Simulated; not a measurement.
**MgSe+ (sextet): correlated methods under varied settings**

Aim: run MgSe+ (sextet) at one geometry under a spread of methods and options, and see what each costs and gives.

Computed with an electronic-structure code, Gaussian basis. Level: the settings change from run to run.

16 further runs of the same task are left out: 8 for a known fault of the program, 3 that didn't finish, 5 set aside as unsound or not needed.

## Step 1: What is computed

The geometry is a PBE0/def2-TZVP stationary point (not a proven minimum) of the parent state, kept for this charge and spin. No spin-orbit coupling is included. The filled d shell of Se may be among the frozen orbitals whatever the setting's name suggests; the logs give the count.

2 atoms, charge 1, spin multiplicity 6.

Atoms are counted from 1 here; the program's logs count them from 0.

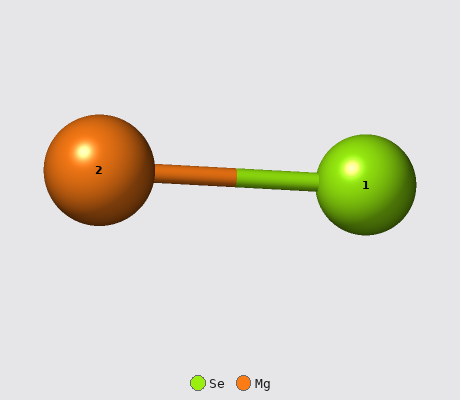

The structure; selenium green, magnesium orange; atoms are numbered from 1 in the order of the file.

## Step 2: NEVPT2(7,8)/cc-pVDZ

Input file in.yaml:

```yaml
crystal:
  periodic: [false, false, false]
  atoms:
    - {symbol: Se, position_ang: [0.000000, 0.000000, 0.000000]}
    - {symbol: Mg, position_ang: [0.000000, 0.000000, 2.864300]}
basis:
  gaussian: {orbitals: cc-pVDZ, fitting: {mean_field: def2-universal-jkfit}}
total_charge: 1
magnetization: {spin_polarized: false, initial_magnetization: 5}
correlation: {method: sc_nevpt2, electrons: outside_noble_gas, active_space: {window: {electrons: 7, orbitals: 8}}}
output: {forces: true}
```

Run with:

```bash
> dft run in.yaml --threads 1 --pin off --events-out ev --progress --plain --max-ram 2393MiB
```

Standard output:

```text
Functional definition: HF
  name "HF"
  cite "Fock, Z. Phys. 61, 126 (1930) doi:10.1007/BF01340294"
  parent pbe
  exchange = exact_x
  correlation = 0
378 factors; integrals over basis functions are off by at most 2.8e-1 eV
mean field evaluation 1: about -70720.9574 eV, gradient 7.3e0 eV
mean field evaluation 2: about -70721.7368 eV, gradient 2.4e0 eV
mean field evaluation 4: about -70721.7864 eV, gradient 1.5e-1 eV
mean field evaluation 8: about -70721.7857 eV, gradient 4.3e-1 eV
mean field evaluation 16: about -70721.7848 eV, gradient 2.6e-1 eV
mean field -70721.78688888 eV, -2598.9777312176 hartree, gradient 1.5e-6 eV, S^2 8.750000; 4 other end points of the search recorded, 0 dependent functions left out
reference -70721.78688888 eV, -2598.9777312176 hartree; 25, 20 occupied and 20, 25 virtual orbitals, 378 factors
state -70722.44487968 eV, -2599.0019119335 hartree
state -70722.44487968 eV, -2599.0019119335 hartree; corrected -70723.57744580 eV, -2599.0435329708 hartree
the calculation of the forces begins
Total energy: -70723.57744580 eV, -2599.0435329708 hartree
Atom 0 at     0.000000     0.000000     0.000000 Å, force    -0.000000    -0.000000    -2.144634 eV/Å
Atom 1 at     0.000000     0.000000     2.864300 Å, force     0.000000     0.000000     2.144634 eV/Å
Dipole moment:     0.000000     0.000000    -0.491346 e Å
```

It took 4.3 s on 1 thread of Arm Neoverse V2, shared host.

From the report: 112 determinants; active occupations 1.98, 1.00, 1.00, 1.00, 1.00, 1.00, 0.01, 0.01.

## Step 3: MRCISD+Q(5,6)/cc-pVDZ

Input file in.yaml:

```yaml
crystal:
  periodic: [false, false, false]
  atoms:
    - {symbol: Se, position_ang: [0.000000, 0.000000, 0.000000]}
    - {symbol: Mg, position_ang: [0.000000, 0.000000, 2.864300]}
basis:
  gaussian: {orbitals: cc-pVDZ}
total_charge: 1
magnetization: {spin_polarized: false, initial_magnetization: 5}
correlation: {method: fic_mrcisd_q, electrons: outside_noble_gas, active_space: {window: {electrons: 5, orbitals: 6}, states: [{multiplicity: 6, weights: [0.5, 1, 1, 1]}]}}
scf: {lower_state_search: light}
```

The command is unchanged.

Standard output, shortened:

```text
Functional definition: HF
  name "HF"
  cite "Fock, Z. Phys. 61, 126 (1930) doi:10.1007/BF01340294"
  parent pbe
[...]
842 factors; integrals over basis functions are off by at most 1.2e-7 eV
[...]
mean field -70721.78961895 eV, -2598.9778315456 hartree, gradient 5.2e-6 eV, S^2 8.750000; 4 other end points of the search recorded, 0 dependent functions left out
reference -70721.78961895 eV, -2598.9778315456 hartree; 25, 20 occupied and 20, 25 virtual orbitals, 842 factors
state -70721.62519464 eV, -2598.9717890639 hartree
state -70721.61908436 eV, -2598.9715645151 hartree
state -70717.46414776 eV, -2598.8188734113 hartree
state -70708.71698984 eV, -2598.4974212869 hartree
contracted CI cycle   1: correlation 0.00000000 eV, 0.0000000000 hartree, residual 1.00e1 eV
contracted CI cycle   2: correlation -2.23202821 eV, -0.0820255238 hartree, residual 1.03e0 eV
[...]
contracted CI cycle 167: correlation -2.49306562 eV, -0.0916184715 hartree, residual 9.57e-4 eV
contracted CI cycle 168: correlation -2.49306561 eV, -0.0916184713 hartree, residual 1.23e-4 eV
contracted CI cycle 169: correlation -2.49306561 eV, -0.0916184712 hartree, residual 2.48e-4 eV
contracted CI cycle 170: correlation -2.49306561 eV, -0.0916184713 hartree, residual 4.58e-4 eV
contracted CI cycle 171: correlation -2.49306561 eV, -0.0916184713 hartree, residual 7.22e-5 eV
contracted CI cycle 172: correlation -2.49306561 eV, -0.0916184713 hartree, residual 1.70e-4 eV
contracted CI cycle 173: correlation -2.49306561 eV, -0.0916184713 hartree, residual 6.88e-5 eV
state -70708.71698984 eV, -2598.4974212869 hartree; corrected -70711.62483160 eV, -2598.6042825005 hartree
an earlier search ended where averaged states of different weights were degenerate, so these states were given the mean of their weights and the orbitals were optimised with it; in the result, neighbours among these states lie up to 6.1e-3 eV apart
Total energy: -70719.28741434 eV, -2598.8858772224 hartree
```

It took 8 s on 1 thread of Arm Neoverse V2, shared host.

From the report: 4 determinants; active occupations (of the averaged states) 1.00, 1.00, 0.79, 0.79, 0.71, 0.71.

## Step 4: CCSD on ROHF/cc-pVDZ

Input file in.yaml:

```yaml
crystal:
  periodic: [false, false, false]
  atoms:
    - {symbol: Se, position_ang: [0.000000, 0.000000, 0.000000]}
    - {symbol: Mg, position_ang: [0.000000, 0.000000, 2.864300]}
basis:
  gaussian: {orbitals: cc-pVDZ}
total_charge: 1
magnetization: {spin_polarized: false, initial_magnetization: 5}
correlation: {method: ccsd, electrons: outside_noble_gas}
```

Same command.

Standard output, shortened:

```text
Functional definition: HF
  name "HF"
  cite "Fock, Z. Phys. 61, 126 (1930) doi:10.1007/BF01340294"
  parent pbe
[...]
493 factors; integrals over basis functions are off by at most 8.8e-4 eV
[...]
mean field -70721.78954351 eV, -2598.9778287734 hartree, gradient 3.2e-6 eV, S^2 8.750000; 7 other end points of the search recorded, 0 dependent functions left out
[...]
determinant -70721.78954351 eV, -2598.9778287734 hartree, with singles and doubles -70723.94609780 eV, -2599.0570806818 hartree
determinant -70720.83979635 eV, -2598.9429262089 hartree, with singles and doubles -70723.08024401 eV, -2599.0252611417 hartree
determinant -70718.43209548 eV, -2598.8544448340 hartree, with singles and doubles -70720.66777207 eV, -2598.9366044334 hartree
19 core orbitals not correlated: weight in the atoms' cores, before any rotation towards them, 1.000 or more for the frozen orbitals, at most 0.000 for the correlated occupied ones
reference -70721.78954351 eV, -2598.9778287734 hartree; 6, 1 occupied and 20, 25 virtual orbitals, 493 factors
second order -1.70029245 eV of doubles, -0.00105547 eV of singles
cycle   1  -2.15660741 eV  change   -5.3e-5 eV  update   2.7e-5
[...]
cycle   3  -2.15662582 eV  change    2.4e-6 eV  update   3.1e-6
Total energy: -70723.94616933 eV, -2599.0570833104 hartree
```

It took 2.3 s on 1 thread of Arm Neoverse V2, shared host.

From the report: correlation -2.1566 eV; T1 0.005; largest double amplitude 0.05.

## Step 5: NEVPT2(7,7)/STO-3G

Input file in.yaml:

```yaml
crystal:
  periodic: [false, false, false]
  atoms:
    - {symbol: Se, position_ang: [0.000000, 0.000000, 0.000000]}
    - {symbol: Mg, position_ang: [0.000000, 0.000000, 2.864300]}
basis:
  gaussian: {orbitals: STO-3G}
total_charge: 1
magnetization: {spin_polarized: false, initial_magnetization: 5}
correlation: {method: sc_nevpt2, electrons: outside_noble_gas, active_space: {window: {electrons: 7, orbitals: 7}}}
```

The command is unchanged.

Standard output:

```text
Functional definition: HF
  name "HF"
  cite "Fock, Z. Phys. 61, 126 (1930) doi:10.1007/BF01340294"
  parent pbe
  exchange = exact_x
  correlation = 0
256 factors; integrals over basis functions are off by at most 1.5e-4 eV
mean field evaluation 1: about -69934.6490 eV, gradient 4.7e0 eV
mean field evaluation 2: about -69935.5002 eV, gradient 4.6e0 eV
mean field evaluation 4: about -69935.6036 eV, gradient 1.3e-1 eV
mean field evaluation 8: about -69935.6048 eV, gradient 9.9e-7 eV
mean field evaluation 16: about -69934.7559 eV, gradient 1.2e-1 eV
mean field evaluation 32: about -69935.6048 eV, gradient 2.6e-5 eV
mean field evaluation 64: about -69935.2319 eV, gradient 1.0e0 eV
mean field -69935.60483665 eV, -2570.0860736914 hartree, gradient 2.3e-6 eV, S^2 8.750000; 10 other end points of the search recorded, 0 dependent functions left out
reference -69935.60483665 eV, -2570.0860736914 hartree; 25, 20 occupied and 2, 7 virtual orbitals, 256 factors
state -69935.62114518 eV, -2570.0866730186 hartree
state -69935.62114518 eV, -2570.0866730186 hartree; corrected -69935.62356912 eV, -2570.0867620970 hartree
Total energy: -69935.62356912 eV, -2570.0867620970 hartree
```

Wall time 0.72 s (1 thread of Arm Neoverse V2, shared host).

From the report: 21 determinants; active occupations 2.00, 1.00, 1.00, 1.00, 1.00, 1.00, 0.00.

## Step 6: CCSD(T)/cc-pVDZ

Input file in.yaml:

```yaml
crystal:
  periodic: [false, false, false]
  atoms:
    - {symbol: Se, position_ang: [0.000000, 0.000000, 0.000000]}
    - {symbol: Mg, position_ang: [0.000000, 0.000000, 2.864300]}
basis:
  gaussian: {orbitals: cc-pVDZ}
total_charge: 1
magnetization: {spin_polarized: true, initial_magnetization: 5}
hamiltonian: {xc: {name: PBE0}, pseudopotentials: {relativity: scalar}}
correlation: {method: ccsd_t, electrons: valence}
scf: {lower_state_search: off}
```

Same command.

Standard output, shortened:

```text
Functional definition: PBE0
  name "PBE0"
  cite "Adamo & Barone, J. Chem. Phys. 110, 6158 (1999) doi:10.1063/1.478522"
  cite "Perdew, Burke & Ernzerhof, Phys. Rev. Lett. 77, 3865 (1996) doi:10.1103/PhysRevLett.77.3865"
  parent pbe
[...]
488 factors; integrals over basis functions are off by at most 8.9e-4 eV
[...]
mean field -71371.30495524 eV, -2622.8470798970 hartree, gradient 3.0e-6 eV, S^2 8.750326; 0 other end points of the search recorded, 0 dependent functions left out
10 core orbitals not correlated: weight in the atoms' cores, before any rotation towards them, 1.000 or more for the frozen orbitals, at most 0.000 for the correlated occupied ones
reference -71325.56769487 eV, -2621.1662665802 hartree; 15, 10 occupied and 20, 25 virtual orbitals, 488 factors
second order -2.18499289 eV of doubles, -0.13876480 eV of singles
cycle   1  -2.61063840 eV  change   -2.9e-1 eV  update   4.3e-2
[...]
cycle   7  -2.71995539 eV  change   -1.1e-5 eV  update   8.4e-6
perturbative correction -0.03919217 eV, -0.0014402856 hartree
Total energy: -71328.32684242 eV, -2621.2676633825 hartree
Relativity: scalar
Checks for a lower state left out: stability, starts, cluster_reference, orbital_swaps, neighbouring_geometries, increment
```

It took 2 s on 1 thread of Arm Neoverse V2, shared host.

From the report: ⟨S²⟩ of the determinant 8.750 (pure sextet: 8.75); correlation -2.7591 eV; T1 0.009; largest double amplitude 0.05. The orbitals are Kohn-Sham ones, so correlation energy and T1 don't compare with those on Hartree-Fock orbitals.

## Step 7: CCSDT(Q)/B on UHF/def2-SVP

Input file in.yaml:

```yaml
crystal:
  periodic: [false, false, false]
  atoms:
    - {symbol: Se, position_ang: [0.000000, 0.000000, 0.000000]}
    - {symbol: Mg, position_ang: [0.000000, 0.000000, 2.864300]}
basis:
  gaussian: {orbitals: def2-SVP}
total_charge: 1
magnetization: {spin_polarized: true, initial_magnetization: 5}
correlation: {method: ccsdt_q_b, electrons: outside_noble_gas}
accuracy: high
output: {forces: true}
```

Same command.

Standard output, shortened:

```text
Functional definition: HF
  name "HF"
  cite "Fock, Z. Phys. 61, 126 (1930) doi:10.1007/BF01340294"
  parent pbe
[...]
796 factors; integrals over basis functions are off by at most 4.5e-9 eV
[...]
mean field -70712.63776764 eV, -2598.6415072134 hartree, gradient 8.7e-8 eV, S^2 8.750764; 6 other end points of the search recorded, 0 dependent functions left out
determinant -70712.63776764 eV, -2598.6415072134 hartree, with singles and doubles -70714.87944221 eV, -2598.7238872343 hartree
determinant -70711.55017242 eV, -2598.6015388261 hartree, with singles and doubles -70713.89408051 eV, -2598.6876758598 hartree
determinant -70709.23493375 eV, -2598.5164553745 hartree, with singles and doubles -70711.57077109 eV, -2598.6022958135 hartree
19 core orbitals not correlated: weight in the atoms' cores, before any rotation towards them, 1.000 or more for the frozen orbitals, at most 0.000 for the correlated occupied ones
reference -70712.63776764 eV, -2598.6415072134 hartree; 6, 1 occupied and 25, 30 virtual orbitals, 796 factors
second order -1.77025680 eV of doubles, -0.00000000 eV of singles
cycle   1  -2.12498559 eV  change   -3.5e-1 eV  update   4.6e-2
[...]
cycle  19  -2.27545868 eV  change  -1.3e-10 eV  update  4.2e-10
perturbative correction -0.00203122 eV, -0.0000746459 hartree
[...]
Total energy: -70714.91525754 eV, -2598.7252034233 hartree
Atom 0 at     0.000000     0.000000     0.000000 Å, force    -0.000000     0.000000    -2.236503 eV/Å
Atom 1 at     0.000000     0.000000     2.864300 Å, force     0.000000    -0.000000     2.236503 eV/Å
Dipole moment:     0.000000     0.000000    -0.341738 e Å
```

It took 32 s on 1 thread of Arm Neoverse V2, shared host; peak memory 0.57 GiB.

From the report: ⟨S²⟩ of the determinant 8.751 (pure sextet: 8.75); correlation -2.2775 eV; T1 0.004; largest double amplitude 0.05.

## Step 8: All runs side by side

Where basis and cores are those of an earlier FCI/cc-pVDZ run (-70723.9777 eV), and the state is the same kind, the miss against it is given.

| level | correlated | functions | energy (eV) | from FCI (meV) | time |
| --- | --- | --- | --- | --- | --- |
| NEVPT2(7,8)/cc-pVDZ | outside noble gas | 45 | -70723.5774 | 400.3 | 4.3 s |
| MRCISD+Q(5,6)/cc-pVDZ (mean of several states) | outside noble gas | 45 | -70719.2874 |  | 8 s |
| CCSD on ROHF/cc-pVDZ | outside noble gas | 45 | -70723.9462 | 31.5 | 2.3 s |
| NEVPT2(7,7)/STO-3G | outside noble gas | 27 | -69935.6236 |  | 0.72 s |
| CCSD(T)/cc-pVDZ (on PBE0 orbitals, relativity set) | valence | 45 | -71328.3268 |  | 2 s |
| CCSDT(Q)/B on UHF/def2-SVP | outside noble gas | 50 | -70714.9153 |  | 32 s |

## Step 9: Summary of results

| quantity | value |
| --- | --- |
| runs | 6 |
| quickest | NEVPT2(7,7)/STO-3G, 0.72 s |
| slowest | CCSDT(Q)/B on UHF/def2-SVP, 32 s |

**Reading.** Total energies in different bases, with other cores or another treatment of relativity can't be set against each other. CCSDT(Q)/B on UHF/def2-SVP took 44 times as long as NEVPT2(7,7)/STO-3G; the jobs differ in more than the method. Among the correlated runs with a miss given, it spans +32 to +400 meV.
